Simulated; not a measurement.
# NS+ (triplet): correlated methods under varied settings at distance N1–S2 = 5.529 Å

Aim: run NS+ (triplet) at one geometry under a spread of methods and options, and see what each costs and gives.

The runs use an electronic-structure code, Gaussian basis; the settings change from run to run.

42 further runs of the same task are left out: 11 for a known fault of the program, 22 that didn't finish, 9 set aside as unsound or not needed. Runs told in other sessions of the task aren't counted.

**1. What is computed**

The geometry derives from a PBE0/def2-TZVP stationary point (not a proven minimum). One bond is set to the value named and the two fragments are kept rigid.

2 atoms, charge 1, spin multiplicity 3.

Atoms are counted from 1 here; the program's logs count them from 0.

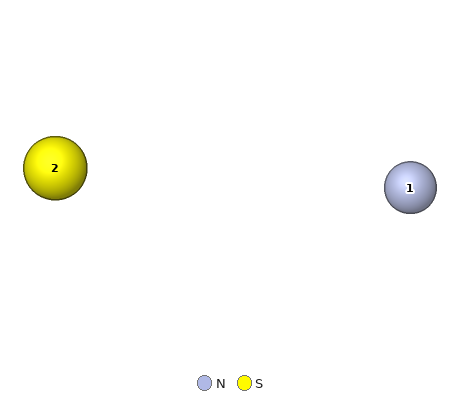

The structure; nitrogen light blue, sulfur yellow; atoms are numbered from 1 in the order of the file.

Coordinates:

```xyz
2
NS
N     0.0000    0.0000    0.0000
S     0.0000    0.0000    5.5290
```

**2. HF (ROHF)/STO-3G**

Contents of in.yaml:

```yaml
crystal:
  periodic: [false, false, false]
  atoms:
    - {symbol: N, position_ang: [0.000000, 0.000000, 0.000000]}
    - {symbol: S, position_ang: [0.000000, 0.000000, 5.529000]}
basis:
  gaussian: {orbitals: STO-3G}
total_charge: 1
magnetization: {spin_polarized: false, initial_magnetization: 2}
hamiltonian: {xc: hf}
scf: {lower_state_search: off}
output: {forces: true, orbitals: {seedname: orbitals}}
```

Command:

```bash
dft run in.yaml --threads 1 --pin off --events-out ev --progress --plain --max-ram 2393MiB
```

Standard output:

```text
Functional definition: HF
  name "HF"
  cite "Fock, Z. Phys. 61, 126 (1930) doi:10.1007/BF01340294"
  parent pbe
  exchange = exact_x
  correlation = 0
these checks for a lower state are left out or cut short: stability, starts, cluster_reference, orbital_swaps, neighbouring_geometries, increment
147 factors; integrals over basis functions are off by at most 1.6e-6 eV
mean field evaluation 1: about -12114.3010 eV, gradient 2.5e0 eV
mean field evaluation 2: about -12114.3010 eV, gradient 2.5e0 eV
mean field evaluation 4: about -11989.1528 eV, gradient 1.5e1 eV
mean field evaluation 8: about -12145.7622 eV, gradient 4.9e-2 eV
mean field -12145.76296311 eV, -446.3485562003 hartree, gradient 7.9e-7 eV, S^2 2.000000; 0 other end points of the search recorded, 0 dependent functions left out
the calculation of the forces begins
reference -12145.76296311 eV, -446.3485562003 hartree; 12, 10 occupied and 2, 4 virtual orbitals, 147 factors
Total energy: -12145.76296311 eV, -446.3485562003 hartree
Atom 0 at     0.000000     0.000000     0.000000 Å, force     0.000000     0.000000     0.001678 eV/Å
Atom 1 at     0.000000     0.000000     5.529000 Å, force    -0.000000    -0.000000    -0.001678 eV/Å
Dipole moment:     0.000000    -0.000000     1.673783 e Å
Checks for a lower state left out: stability, starts, cluster_reference, orbital_swaps, neighbouring_geometries, increment
```

It took 0.09 s on 1 thread of Arm Neoverse V1, shared host.

**3. MRCISD+Q(10,7)/6-31G**

Contents of in.yaml:

```yaml
crystal:
  periodic: [false, false, false]
  atoms:
    - {symbol: N, position_ang: [0.000000, 0.000000, 0.000000]}
    - {symbol: S, position_ang: [0.000000, 0.000000, 5.529000]}
basis:
  gaussian: {orbitals: 6-31G}
total_charge: 1
magnetization: {spin_polarized: false, initial_magnetization: 2}
correlation: {method: fic_mrcisd_q, electrons: outside_noble_gas, active_space: {window: {electrons: 10, orbitals: 7}, states: [{multiplicity: 3, weights: [0.5, 1, 1, 1]}, {multiplicity: 5, weights: [1]}], root: 0}}
accuracy: high
```

The command is unchanged.

Standard output:

```text
Functional definition: HF
  name "HF"
  cite "Fock, Z. Phys. 61, 126 (1930) doi:10.1007/BF01340294"
  parent pbe
  exchange = exact_x
  correlation = 0
411 factors; integrals over basis functions are off by at most 3.1e-9 eV
mean field evaluation 1: about -12252.8800 eV, gradient 3.5e1 eV
mean field evaluation 2: about -12252.9054 eV, gradient 3.5e1 eV
mean field evaluation 4: about -12200.9362 eV, gradient 9.7e1 eV
mean field evaluation 8: about -12276.9111 eV, gradient 1.2e1 eV
mean field evaluation 16: about -12279.5276 eV, gradient 1.1e-6 eV
mean field evaluation 32: about -12279.5740 eV, gradient 1.4e-2 eV
mean field evaluation 64: about -12279.5276 eV, gradient 1.1e-3 eV
mean field evaluation 96: about -12279.5265 eV, gradient 1.9e-8 eV
mean field evaluation 128: about -12279.4922 eV, gradient 5.0e-4 eV
mean field evaluation 160: about -12279.0124 eV, gradient 1.0e1 eV
mean field evaluation 192: about -12279.5592 eV, gradient 2.4e-4 eV
mean field evaluation 224: about -12279.5713 eV, gradient 8.2e-2 eV
mean field evaluation 256: about -12279.5712 eV, gradient 5.1e-8 eV
mean field evaluation 288: about -12279.5613 eV, gradient 2.6e-1 eV
mean field evaluation 320: about -12279.5657 eV, gradient 2.9e-2 eV
mean field evaluation 352: about -12279.5709 eV, gradient 8.1e-2 eV
mean field evaluation 384: about -12279.5718 eV, gradient 3.8e-3 eV
mean field evaluation 416: about -12279.5718 eV, gradient 5.5e-3 eV
mean field evaluation 448: about -12279.5713 eV, gradient 3.1e-2 eV
mean field evaluation 480: about -12279.5708 eV, gradient 5.9e-3 eV
mean field evaluation 512: about -12279.5712 eV, gradient 3.4e-5 eV
mean field evaluation 544: about -12279.5718 eV, gradient 1.9e-2 eV
mean field evaluation 576: about -12279.4900 eV, gradient 3.4e-2 eV
mean field evaluation 608: about -12279.5565 eV, gradient 3.5e-1 eV
mean field evaluation 640: about -12278.1236 eV, gradient 2.0e1 eV
mean field evaluation 672: about -12279.5718 eV, gradient 3.2e-3 eV
mean field evaluation 704: about -12279.5668 eV, gradient 1.7e0 eV
mean field evaluation 736: about -12279.5683 eV, gradient 4.2e-1 eV
mean field evaluation 768: about -12279.5712 eV, gradient 7.9e-4 eV
mean field evaluation 800: about -12279.5651 eV, gradient 3.3e-8 eV
mean field evaluation 832: about -12279.0234 eV, gradient 1.1e1 eV
mean field evaluation 864: about -12279.5690 eV, gradient 4.9e-1 eV
mean field evaluation 896: about -12279.5318 eV, gradient 5.2e-1 eV
mean field evaluation 928: about -12279.5651 eV, gradient 4.9e-7 eV
mean field evaluation 960: about -12279.3227 eV, gradient 8.3e-2 eV
mean field evaluation 992: about -12279.4665 eV, gradient 8.3e-4 eV
mean field evaluation 1024: about -12279.4663 eV, gradient 8.1e-3 eV
mean field -12279.57181825 eV, -451.2659409281 hartree, gradient 1.5e-8 eV, S^2 2.000000; 42 other end points of the search recorded, 0 dependent functions left out
[... 1 line left out ...]
state -12283.33380661 eV, -451.4041914502 hartree
state -12283.31602729 eV, -451.4035380723 hartree
state -12280.45670626 eV, -451.2984599624 hartree
state -12280.45558695 eV, -451.2984188287 hartree
contracted CI cycle   1: correlation 0.00000000 eV, 0.0000000000 hartree, residual 9.68e0 eV
contracted CI cycle   2: correlation -1.64948121 eV, -0.0606173164 hartree, residual 1.33e0 eV
contracted CI cycle   3: correlation -1.70670333 eV, -0.0627201905 hartree, residual 4.98e-1 eV
contracted CI cycle   4: correlation -1.72887409 eV, -0.0635349510 hartree, residual 6.53e-1 eV
contracted CI cycle   5: correlation -1.78326773 eV, -0.0655338805 hartree, residual 6.20e-1 eV
contracted CI cycle   6: correlation -1.79269865 eV, -0.0658804601 hartree, residual 1.78e-1 eV
contracted CI cycle   7: correlation -1.79339547 eV, -0.0659060681 hartree, residual 3.50e-2 eV
contracted CI cycle   8: correlation -1.79342265 eV, -0.0659070666 hartree, residual 7.44e-3 eV
contracted CI cycle   9: correlation -1.79342389 eV, -0.0659071123 hartree, residual 1.66e-3 eV
[... 312 lines left out ...]
contracted CI cycle  31: correlation -1.99471495 eV, -0.0733044223 hartree, residual 2.49e-3 eV
contracted CI cycle  32: correlation -1.99471499 eV, -0.0733044238 hartree, residual 2.98e-4 eV
contracted CI cycle  33: correlation -1.99471500 eV, -0.0733044240 hartree, residual 3.21e-4 eV
contracted CI cycle  34: correlation -1.99471500 eV, -0.0733044242 hartree, residual 2.32e-4 eV
contracted CI cycle  35: correlation -1.99471502 eV, -0.0733044251 hartree, residual 2.12e-3 eV
contracted CI cycle  36: correlation -1.99471500 eV, -0.0733044241 hartree, residual 2.02e-4 eV
contracted CI cycle  37: correlation -1.99471500 eV, -0.0733044241 hartree, residual 5.62e-5 eV
contracted CI cycle  38: correlation -1.99471500 eV, -0.0733044241 hartree, residual 2.85e-5 eV
contracted CI cycle  39: correlation -1.99471500 eV, -0.0733044241 hartree, residual 2.13e-5 eV
contracted CI cycle  40: correlation -1.99471500 eV, -0.0733044241 hartree, residual 2.06e-5 eV
contracted CI cycle  41: correlation -1.99471500 eV, -0.0733044241 hartree, residual 3.59e-5 eV
contracted CI cycle  42: correlation -1.99471500 eV, -0.0733044241 hartree, residual 1.12e-4 eV
contracted CI cycle  43: correlation -1.99471500 eV, -0.0733044241 hartree, residual 4.22e-5 eV
contracted CI cycle  44: correlation -1.99471500 eV, -0.0733044241 hartree, residual 1.05e-5 eV
contracted CI cycle  45: correlation -1.99471500 eV, -0.0733044241 hartree, residual 3.46e-6 eV
contracted CI cycle  46: correlation -1.99471500 eV, -0.0733044241 hartree, residual 1.97e-6 eV
contracted CI cycle  47: correlation -1.99471500 eV, -0.0733044241 hartree, residual 8.59e-7 eV
state -12280.33238993 eV, -451.2938914217 hartree; corrected -12282.58723336 eV, -451.3767553895 hartree
state -12280.33238957 eV, -451.2938914086 hartree; corrected -12282.58723301 eV, -451.3767553763 hartree
state -12282.70904881 eV, -451.3812320245 hartree
contracted CI cycle   1: correlation 0.00000000 eV, 0.0000000000 hartree, residual 1.02e1 eV
contracted CI cycle   2: correlation -1.76241951 eV, -0.0647677223 hartree, residual 1.95e0 eV
contracted CI cycle   3: correlation -1.85581105 eV, -0.0681997983 hartree, residual 6.33e-1 eV
contracted CI cycle   4: correlation -1.87278037 eV, -0.0688234090 hartree, residual 4.99e-1 eV
contracted CI cycle   5: correlation -1.91191867 eV, -0.0702617150 hartree, residual 1.01e0 eV
contracted CI cycle   6: correlation -1.95695755 eV, -0.0719168634 hartree, residual 3.51e-1 eV
contracted CI cycle   7: correlation -1.95949247 eV, -0.0720100199 hartree, residual 9.22e-2 eV
contracted CI cycle   8: correlation -1.95967710 eV, -0.0720168051 hartree, residual 2.52e-2 eV
contracted CI cycle   9: correlation -1.95969621 eV, -0.0720175072 hartree, residual 1.32e-2 eV
contracted CI cycle  10: correlation -1.95970144 eV, -0.0720176996 hartree, residual 4.02e-3 eV
contracted CI cycle  11: correlation -1.95970180 eV, -0.0720177127 hartree, residual 9.83e-4 eV
contracted CI cycle  12: correlation -1.95970182 eV, -0.0720177137 hartree, residual 6.03e-4 eV
contracted CI cycle  13: correlation -1.95970185 eV, -0.0720177148 hartree, residual 7.76e-4 eV
contracted CI cycle  14: correlation -1.95970188 eV, -0.0720177156 hartree, residual 2.93e-4 eV
contracted CI cycle  15: correlation -1.95970188 eV, -0.0720177157 hartree, residual 9.11e-5 eV
contracted CI cycle  16: correlation -1.95970188 eV, -0.0720177157 hartree, residual 3.89e-5 eV
contracted CI cycle  17: correlation -1.95970188 eV, -0.0720177157 hartree, residual 3.09e-5 eV
contracted CI cycle  18: correlation -1.95970188 eV, -0.0720177157 hartree, residual 2.10e-5 eV
contracted CI cycle  19: correlation -1.95970188 eV, -0.0720177157 hartree, residual 8.50e-6 eV
contracted CI cycle  20: correlation -1.95970188 eV, -0.0720177157 hartree, residual 2.85e-6 eV
contracted CI cycle  21: correlation -1.95970188 eV, -0.0720177157 hartree, residual 9.12e-7 eV
state -12282.70904881 eV, -451.3812320245 hartree; corrected -12284.93120088 eV, -451.4628946067 hartree
state -12283.33380661 eV, -451.4041914502 hartree; corrected -12285.34414585 eV, -451.4780700545 hartree
state -12283.31602729 eV, -451.4035380723 hartree; corrected -12285.34271752 eV, -451.4780175645 hartree
state -12280.45670626 eV, -451.2984599624 hartree; corrected -12282.51756077 eV, -451.3741949690 hartree
state -12280.45558695 eV, -451.2984188287 hartree; corrected -12282.51927598 eV, -451.3742580015 hartree
state -12283.33381836 eV, -451.4041918820 hartree; corrected -12285.34415516 eV, -451.4780703969 hartree
1 active orbitals were swapped for others, from the solution at -12281.63756973 eV, -451.3418558945 hartree to that at -12282.05088677 eV, -451.3570450158 hartree; typed "places" are swapped only where nearly empty or full, and so, without "given_window_search", are "orbital_numbers", "shells" and a window whose orbitals a file names under [Active]
Total energy: -12285.34414585 eV, -451.4780700545 hartree
```

Run time: 29 s. Hardware: 1 thread of Arm Neoverse V1, shared host.

From the report: 441 determinants; active occupations (of the averaged states) 2.00, 2.00, 1.78, 1.22, 1.03, 0.99, 0.98.

**4. MRCISD+Q(relaxed)(2,3)/cc-pVDZ**

Contents of in.yaml:

```yaml
crystal:
  periodic: [false, false, false]
  atoms:
    - {symbol: N, position_ang: [0.000000, 0.000000, 0.000000]}
    - {symbol: S, position_ang: [0.000000, 0.000000, 5.529000]}
basis:
  gaussian: {orbitals: cc-pVDZ}
total_charge: 1
magnetization: {spin_polarized: false, initial_magnetization: 2}
correlation: {method: fic_mrcisd_q_relaxed, electrons: outside_noble_gas, active_space: {window: {electrons: 2, orbitals: 3}, states: [{multiplicity: 3, weights: [1, 0.5, 1]}]}}
accuracy: high
scf: {lower_state_search: full}
```

Launched as before.

Standard output (excerpt; [...] marks lines left out):

```text
Functional definition: HF
  name "HF"
  cite "Fock, Z. Phys. 61, 126 (1930) doi:10.1007/BF01340294"
  parent pbe
[...]
528 factors; integrals over basis functions are off by at most 3.0e-9 eV
[...]
mean field -12280.33168145 eV, -451.2938653853 hartree, gradient 6.5e-9 eV, S^2 2.000000; 52 other end points of the search recorded, 0 dependent functions left out
reference -12280.33168145 eV, -451.2938653853 hartree; 12, 10 occupied and 20, 22 virtual orbitals, 528 factors
state -12280.24363623 eV, -451.2906297832 hartree
state -12280.23791604 eV, -451.2904195702 hartree
state -12280.23729836 eV, -451.2903968711 hartree
contracted CI cycle   1: correlation 0.00000000 eV, 0.0000000000 hartree, residual 1.79e1 eV
contracted CI cycle   2: correlation -4.93937128 eV, -0.1815185464 hartree, residual 2.85e0 eV
[...]
contracted CI cycle  43: correlation -5.95022794 eV, -0.2186668435 hartree, residual 6.28e-7 eV
contracted CI cycle  44: correlation -5.95022794 eV, -0.2186668435 hartree, residual 5.55e-7 eV
contracted CI cycle  45: correlation -5.95022794 eV, -0.2186668435 hartree, residual 3.92e-7 eV
contracted CI cycle  46: correlation -5.95022794 eV, -0.2186668435 hartree, residual 2.80e-7 eV
contracted CI cycle  47: correlation -5.95022794 eV, -0.2186668435 hartree, residual 2.13e-7 eV
contracted CI cycle  48: correlation -5.95022794 eV, -0.2186668435 hartree, residual 1.59e-7 eV
state -12278.42075053 eV, -451.2236399695 hartree; corrected -12285.21578166 eV, -451.4733527575 hartree
state -12280.24363623 eV, -451.2906297832 hartree; corrected -12286.33160044 eV, -451.5143583416 hartree
state -12280.23791604 eV, -451.2904195702 hartree; corrected -12286.04110953 eV, -451.5036829976 hartree
state -12280.23729836 eV, -451.2903968711 hartree; corrected -12286.04015914 eV, -451.5036480712 hartree
[...]
Total energy: -12286.15692574 eV, -451.5079391646 hartree
```

Run time: 21 s. Hardware: 1 thread of Arm Neoverse V1, shared host.

From the report: 5 determinants; active occupations (of the averaged states) 0.80, 0.60, 0.60.

**5. CCSD on UHF/def2-SVP**

Contents of in.yaml:

```yaml
crystal:
  periodic: [false, false, false]
  atoms:
    - {symbol: N, position_ang: [0.000000, 0.000000, 0.000000]}
    - {symbol: S, position_ang: [0.000000, 0.000000, 5.529000]}
basis:
  gaussian: {orbitals: def2-SVP}
total_charge: 1
magnetization: {spin_polarized: true, initial_magnetization: 2}
correlation: {method: ccsd, electrons: outside_noble_gas}
output: {forces: true}
```

Launched as before.

Standard output (excerpt; [...] marks lines left out):

```text
Functional definition: HF
  name "HF"
  cite "Fock, Z. Phys. 61, 126 (1930) doi:10.1007/BF01340294"
  parent pbe
[...]
298 factors; integrals over basis functions are off by at most 2.6e-5 eV
[...]
mean field -12281.16575039 eV, -451.3245168536 hartree, gradient 2.0e-10 eV, S^2 4.034591; 19 other end points of the search recorded, 0 dependent functions left out
determinant -12281.16575039 eV, -451.3245168536 hartree, with singles and doubles -12285.97006837 eV, -451.5010722830 hartree
determinant -12281.16572174 eV, -451.3245158008 hartree, with singles and doubles -12285.96698090 eV, -451.5009588206 hartree
determinant -12280.56356073 eV, -451.3023867920 hartree, with singles and doubles -12285.84057845 eV, -451.4963136161 hartree
determinant -12280.56264876 eV, -451.3023532776 hartree, with singles and doubles -12285.85241020 eV, -451.4967484248 hartree
[...]
determinant -12278.40280102 eV, -451.2229803373 hartree, with singles and doubles -12283.83005713 eV, -451.4224283206 hartree
6 core orbitals not correlated: weight in the atoms' cores, before any rotation towards them, 1.000 or more for the frozen orbitals, at most 0.000 for the correlated occupied ones
reference -12281.16575039 eV, -451.3245168536 hartree; 6, 4 occupied and 20, 22 virtual orbitals, 298 factors
second order -3.43014797 eV of doubles, -0.00000000 eV of singles
cycle   1  -4.84352894 eV  change    2.9e-6 eV  update   3.2e-6
[...]
cycle  10  -4.84352681 eV  change   9.2e-10 eV  update  4.4e-10
WARN: the results are in doubt because among natural orbitals full CI differs from the method by -0.589 eV
[...]
Total energy: -12286.00927720 eV, -451.5025131809 hartree
Atom 0 at     0.000000     0.000000     0.000000 Å, force     0.000000    -0.000000     0.003929 eV/Å
Atom 1 at     0.000000     0.000000     5.529000 Å, force    -0.000000     0.000000    -0.003929 eV/Å
Dipole moment:    -0.000000    -0.000000     1.662083 e Å
In doubt: among natural orbitals full CI differs from the method by -0.589 eV
```

Wall time 8.5 s (1 thread of Arm Neoverse V1, shared host).

From the report: ⟨S²⟩ of the determinant 4.035 (pure triplet: 2.00); correlation -4.8435 eV; T1 0.006; largest double amplitude 0.37. The determinant of CCSD (⟨S²⟩ 4.03) is far from a pure spin state, so its energy mixes those of several spin states; that is harmless only where they are near-degenerate. Mind the lines of doubt at the end of the log.

**6. MP2 on UHF/def2-SVPD**

Contents of in.yaml:

```yaml
crystal:
  periodic: [false, false, false]
  atoms:
    - {symbol: N, position_ang: [0.000000, 0.000000, 0.000000]}
    - {symbol: S, position_ang: [0.000000, 0.000000, 5.529000]}
basis:
  gaussian: {orbitals: def2-SVPD}
total_charge: 1
magnetization: {spin_polarized: true, initial_magnetization: 2}
correlation: {method: mp2, electrons: outside_noble_gas}
output: {forces: true}
```

The command is unchanged.

Standard output (excerpt; [...] marks lines left out):

```text
Functional definition: HF
  name "HF"
  cite "Fock, Z. Phys. 61, 126 (1930) doi:10.1007/BF01340294"
  parent pbe
[...]
439 factors; integrals over basis functions are off by at most 3.6e-4 eV
[...]
mean field -12281.23710067 eV, -451.3271389282 hartree, gradient 7.2e-10 eV, S^2 4.041951; 14 other end points of the search recorded, 0 dependent functions left out
6 core orbitals not correlated: weight in the atoms' cores, before any rotation towards them, 1.000 or more for the frozen orbitals, at most 0.000 for the correlated occupied ones
reference -12281.23710067 eV, -451.3271389282 hartree; 6, 4 occupied and 35, 37 virtual orbitals, 439 factors
second order -3.61965801 eV of doubles, -0.00000000 eV of singles
[...]
Total energy: -12284.85675868 eV, -451.4601589065 hartree
Atom 0 at     0.000000     0.000000     0.000000 Å, force    -0.000000    -0.000000     0.013752 eV/Å
Atom 1 at     0.000000     0.000000     5.529000 Å, force     0.000000     0.000000    -0.013752 eV/Å
Dipole moment:    -0.000000     0.000000     1.648374 e Å
```

Wall time 3.5 s (1 thread of Arm Neoverse V1, shared host).

From the report: ⟨S²⟩ of the determinant 4.042 (pure triplet: 2.00). The determinant of MP2 (⟨S²⟩ 4.04) is far from a pure spin state, so its energy mixes those of several spin states; that is harmless only where they are near-degenerate.

**7. CCSD on UHF/6-31++G****

Contents of in.yaml:

```yaml
crystal:
  periodic: [false, false, false]
  atoms:
    - {symbol: N, position_ang: [0.000000, 0.000000, 0.000000]}
    - {symbol: S, position_ang: [0.000000, 0.000000, 5.529000]}
basis:
  gaussian: {orbitals: "6-31++G**"}
total_charge: 1
magnetization: {spin_polarized: true, initial_magnetization: 2}
correlation: {method: ccsd, electrons: all}
output: {forces: true}
```

The command is unchanged.

Standard output (excerpt; [...] marks lines left out):

```text
Functional definition: HF
  name "HF"
  cite "Fock, Z. Phys. 61, 126 (1930) doi:10.1007/BF01340294"
  parent pbe
[...]
365 factors; integrals over basis functions are off by at most 6.5e-4 eV
[...]
mean field -12285.51434586 eV, -451.4843247898 hartree, gradient 1.1e-10 eV, S^2 4.032231; 23 other end points of the search recorded, 0 dependent functions left out
determinant -12285.51434586 eV, -451.4843247898 hartree, with singles and doubles -12290.71101642 eV, -451.6752989102 hartree
determinant -12285.51432604 eV, -451.4843240612 hartree, with singles and doubles -12290.76427371 eV, -451.6772560795 hartree
determinant -12285.02197161 eV, -451.4662303696 hartree, with singles and doubles -12290.72273807 eV, -451.6757296731 hartree
determinant -12285.01957385 eV, -451.4661422535 hartree, with singles and doubles -12290.72732175 eV, -451.6758981201 hartree
[...]
determinant -12282.93522152 eV, -451.3895437182 hartree, with singles and doubles -12288.70045576 eV, -451.6014121687 hartree
determinant -12282.89764166 eV, -451.3881626839 hartree, with singles and doubles -12288.67540040 eV, -451.6004914014 hartree
reference -12285.51434586 eV, -451.4843247898 hartree; 12, 10 occupied and 30, 32 virtual orbitals, 365 factors
second order -3.82642150 eV of doubles, -0.00000000 eV of singles
cycle   1  -5.26532282 eV  change    8.3e-7 eV  update   1.4e-6
[...]
cycle  10  -5.26532477 eV  change   -1.1e-8 eV  update   2.6e-9
WARN: the results are in doubt because among natural orbitals full CI differs from the method by -0.580 eV
[...]
Total energy: -12290.77967064 eV, -451.6778219062 hartree
Atom 0 at     0.000000     0.000000     0.000000 Å, force    -0.000000    -0.000000     0.006895 eV/Å
Atom 1 at     0.000000     0.000000     5.529000 Å, force     0.000000     0.000000    -0.006895 eV/Å
Dipole moment:    -0.000000    -0.000000     1.658024 e Å
In doubt: among natural orbitals full CI differs from the method by -0.580 eV
```

Run time: 63 s. Hardware: 1 thread of Arm Neoverse V1, shared host.

From the report: ⟨S²⟩ of the determinant 4.032 (pure triplet: 2.00); correlation -5.2653 eV; T1 0.005; largest double amplitude 0.36. The determinant of CCSD (⟨S²⟩ 4.03) is far from a pure spin state, so its energy mixes those of several spin states; that is harmless only where they are near-degenerate. The program marks this result as in doubt; its last lines say why.

(Part 1 of 2 ends here.)
